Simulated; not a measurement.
# CHGeP (triplet): from Hartree-Fock to the top rungs, cc-pVTZ, part 2 of 2

Gaussian basis; cc-pVTZ, core rule «outside noble gas», up to 20 orbitals frozen.

**7. CCSDT(Q) on UHF**

in.yaml

```yaml
crystal:
  periodic: [false, false, false]
  atoms:
    - {symbol: C, position_ang: [0.000000, 0.000000, 1.069273]}
    - {symbol: P, position_ang: [0.000000, 0.000000, -0.479383]}
    - {symbol: Ge, position_ang: [0.000000, 0.000000, -2.729648]}
    - {symbol: H, position_ang: [0.000000, 0.000000, 2.139758]}
basis:
  gaussian: {orbitals: cc-pVTZ}
magnetization: {spin_polarized: true, initial_magnetization: 2}
correlation: {method: ccsdt_q, electrons: outside_noble_gas}
```

Started as:

```console
> dft run in.yaml --threads 2 --pin off --events-out ev --progress --plain --max-ram 24576MiB --backend cuda --devices 0, --max-vram 18GiB
```

The program printed:

```text
Functional definition: HF
  name "HF"
  cite "Fock, Z. Phys. 61, 126 (1930) doi:10.1007/BF01340294"
  parent pbe
  exchange = exact_x
  correlation = 0
1367 factors; integrals over basis functions are off by at most 2.6e-7 eV
mean field evaluation 1: about -66786.4399 eV, gradient 2.1e1 eV
mean field evaluation 2: about -66786.4481 eV, gradient 2.1e1 eV
mean field evaluation 4: about -66790.1701 eV, gradient 3.9e0 eV
mean field evaluation 8: about -66790.7747 eV, gradient 7.7e-1 eV
mean field evaluation 16: about -66790.8239 eV, gradient 2.9e-6 eV
mean field evaluation 32: about -66790.8239 eV, gradient 1.3e-6 eV
mean field evaluation 64: about -66790.8214 eV, gradient 1.8e-1 eV
mean field evaluation 96: about -66787.3753 eV, gradient 7.4e-3 eV
mean field evaluation 128: about -66786.4845 eV, gradient 7.5e0 eV
mean field evaluation 160: about -66786.3279 eV, gradient 6.3e0 eV
mean field evaluation 192: about -66787.3752 eV, gradient 1.0e-3 eV
mean field evaluation 224: about -66786.7343 eV, gradient 2.8e0 eV
mean field evaluation 256: about -66786.8868 eV, gradient 6.6e-4 eV
mean field evaluation 288: about -66787.6846 eV, gradient 1.3e-1 eV
mean field -66790.82389588 eV, -2454.5175057272 hartree, gradient 3.0e-6 eV, S^2 2.501951; 8 other end points of the search recorded, 0 dependent functions left out
determinant -66790.82389588 eV, -2454.5175057272 hartree, with singles and doubles -66801.24738474 eV, -2454.9005618774 hartree
determinant -66787.85250883 eV, -2454.4083092673 hartree, with singles and doubles -66798.27210710 eV, -2454.7912224409 hartree
determinant -66787.68234524 eV, -2454.4020558705 hartree, with singles and doubles -66798.33959346 eV, -2454.7937025188 hartree
determinant -66787.45548871 eV, -2454.3937190468 hartree, with singles and doubles -66798.35873932 eV, -2454.7944061163 hartree
determinant -66787.37524245 eV, -2454.3907700513 hartree, with singles and doubles -66797.96227703 eV, -2454.7798363959 hartree
20 core orbitals not correlated: weight in the atoms' cores, before any rotation towards them, 1.000 or more for the frozen orbitals, at most 0.000 for the correlated occupied ones
reference -66790.82389588 eV, -2454.5175057272 hartree; 8, 6 occupied and 93, 95 virtual orbitals, 1367 factors
second order -9.05853505 eV of doubles, -0.00000000 eV of singles
cycle   1  -9.58503934 eV  change   -5.3e-1 eV  update   1.5e-1
cycle   2  -10.36906971 eV  change   -7.8e-1 eV  update   7.8e-2
cycle   3  -11.13463529 eV  change   -7.7e-1 eV  update   6.0e-2
cycle   4  -11.00756720 eV  change    1.3e-1 eV  update   3.1e-2
cycle   5  -11.05495010 eV  change   -4.7e-2 eV  update   2.0e-2
cycle   6  -11.11798091 eV  change   -6.3e-2 eV  update   8.8e-3
cycle   7  -11.11857227 eV  change   -5.9e-4 eV  update   4.9e-3
cycle   8  -11.11347810 eV  change    5.1e-3 eV  update   2.9e-3
cycle   9  -11.12236384 eV  change   -8.9e-3 eV  update   1.7e-3
cycle  10  -11.12202348 eV  change    3.4e-4 eV  update   8.6e-4
cycle  11  -11.12178467 eV  change    2.4e-4 eV  update   5.0e-4
cycle  12  -11.12286570 eV  change   -1.1e-3 eV  update   2.8e-4
cycle  13  -11.12281642 eV  change    4.9e-5 eV  update   1.6e-4
cycle  14  -11.12298743 eV  change   -1.7e-4 eV  update   9.0e-5
cycle  15  -11.12308331 eV  change   -9.6e-5 eV  update   5.2e-5
cycle  16  -11.12306033 eV  change    2.3e-5 eV  update   2.7e-5
cycle  17  -11.12306353 eV  change   -3.2e-6 eV  update   1.5e-5
cycle  18  -11.12305285 eV  change    1.1e-5 eV  update   8.4e-6
cycle  19  -11.12304367 eV  change    9.2e-6 eV  update   5.0e-6
cycle  20  -11.12304311 eV  change    5.6e-7 eV  update   2.5e-6
cycle  21  -11.12304376 eV  change   -6.5e-7 eV  update   1.3e-6
perturbative correction -0.07142772 eV, -0.0026249203 hartree
Total energy: -66802.01836736 eV, -2454.9288949663 hartree
```

It took 59 s on 1 × H100 (card shared with other runs) with 2 threads of AMD EPYC 7R13, shared host; peak host memory 1.4 GiB.

From the report: ⟨S²⟩ of the determinant 2.502 (pure triplet: 2.00); correlation -11.1945 eV; T1 0.066; largest double amplitude 0.09. The determinant of CCSDT(Q) (⟨S²⟩ 2.50) is far from a pure spin state, so its energy mixes those of several spin states; high orders of coupled cluster remove much of that, low ones don't.

**8. Misses and costs**

No level here is safe as a reference; RCCSDT(Q) serves as a yardstick only. Rows without a time are mean-field rows or come out of runs for another level: lower rungs of the coupled-cluster runs, or the Hartree-Fock search.

Differences are taken before rounding.

```
   method  energy from the lowest ROHF (meV)  from RCCSDT(Q) (meV)  time
      ROHF                               0.0              +11913.0      
      UHF                            -728.3              +11184.7      
     RMP2                          -10554.9               +1358.1      
     UMP2                           -9786.8               +2126.1      
    RCCSD                          -11063.9                +849.0      
    UCCSD                          -11108.4                +804.6      
 RCCSD(T)                          -11816.9                 +96.1  13 s
 UCCSD(T)                          -11778.4                +134.5  15 s
  BCCD(T)                          -11813.8                 +99.2  14 s
   RCCSDT                          -11835.0                 +77.9      
   UCCSDT                          -11851.4                 +61.6      
RCCSDT(Q)                          -11913.0                     0  97 s
UCCSDT(Q)                          -11922.8                  -9.8  59 s
```

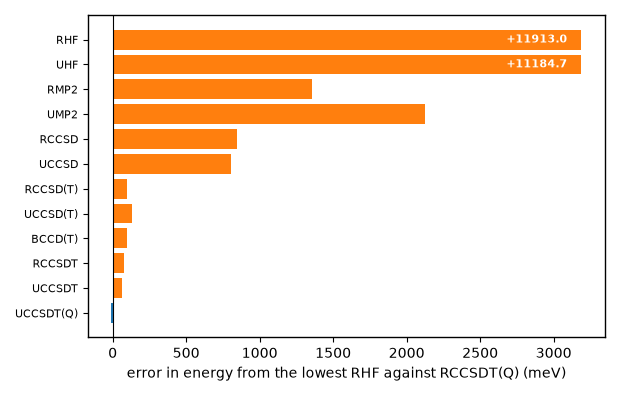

Deviations from RCCSDT(Q), method by method. Bars with a number in them are cut short.

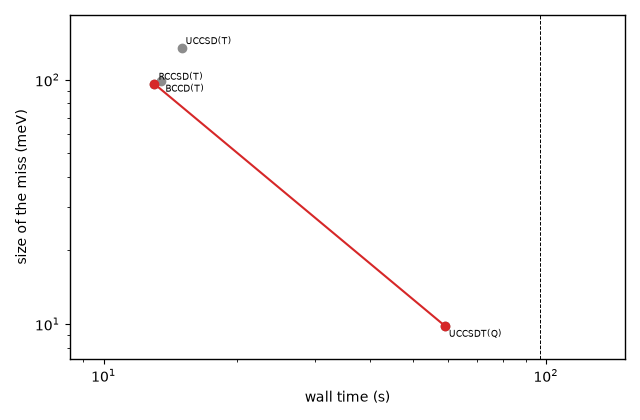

Accuracy for the time spent; red marks the levels that beat every quicker one drawn (of those quicker than the yardstick), and the dashed line is the time of RCCSDT(Q). Times are from a shared host.

With the free atoms at the same levels and basis (separate runs), the atomisation energy is 10.819 eV at RCCSDT(Q), 10.776 eV at RCCSD(T), 10.723 eV at UCCSD(T), 6.286 eV at ROHF.

**9. Outcome**

This closing draws on all 2 parts.

| quantity | value |
| --- | --- |
| RCCSDT(Q) from the ROHF energy | -11.9130 eV |
| RMP2 from RCCSDT(Q) | +1358.1 meV |
| UMP2 from RCCSDT(Q) | +2126.1 meV |
| RCCSD from RCCSDT(Q) | +849.0 meV |
| RCCSD(T) from RCCSDT(Q) | +96.1 meV |
| UCCSD(T) from RCCSDT(Q) | +134.5 meV |
| UCCSDT(Q) from RCCSDT(Q) | -9.8 meV |
| T1 diagnostic | 0.039 |

RCCSD(T) misses by +96.1 meV, 0.8 % of the correlation energy. CCSD(T) misses by +96.1 meV on the restricted determinant and by +134.5 meV on the unrestricted one; the two need not hold the same state or core. Warnings: spin contamination.
